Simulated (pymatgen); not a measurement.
# InTe: neutron powder diffraction

InTe is tetragonal, space group I4/mcm (No. 140). What is shown is a simulation from the crystal structure: neutrons of 1.594 Å, from 0° to 65°, kinematic theory, B factors of 1.0 to 1.3 Å². Lines under 0.5 % of the strongest are left out.

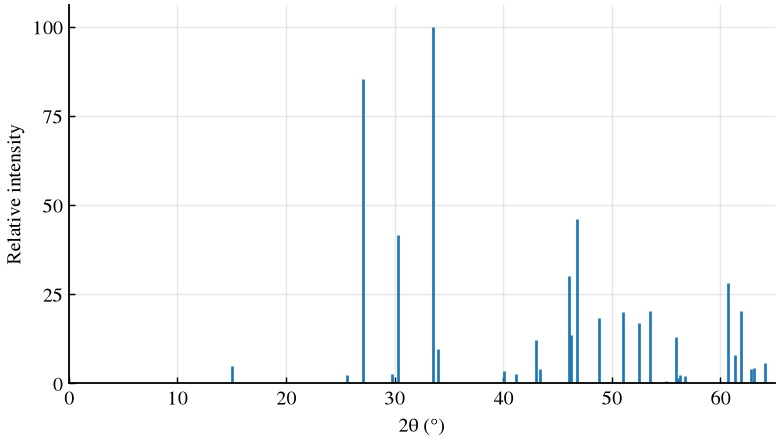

## Questions

1. Where would the line at 30.33° stand with neutrons of 1.8 Å?
2. (220) stands at 30.33° and (004) at 52.55°. What are a and c of this tetragonal cell?
3. What d belongs to the highest line, at 2θ = 33.53°?

## Answers

1. The spacing stays at 3.047 Å, so sin θ = 1.8 / (2 × 3.047) = 0.2954 and 2θ = 34.4°.
2. (220) gives a = d√(h² + k²) = 3.047 × 2.828 = 8.62 Å; (004) gives c = 4d = 4 × 1.800 = 7.20 Å.
3. d = λ / (2 sin θ) = 1.5940 / (2 × sin 16.765°) = 2.763 Å; the planes are (202).

Cost of the run (pymatgen, neutron powder pattern, InTe): 1.5 s of wall time on 1 thread of Arm Neoverse V1, shared host.
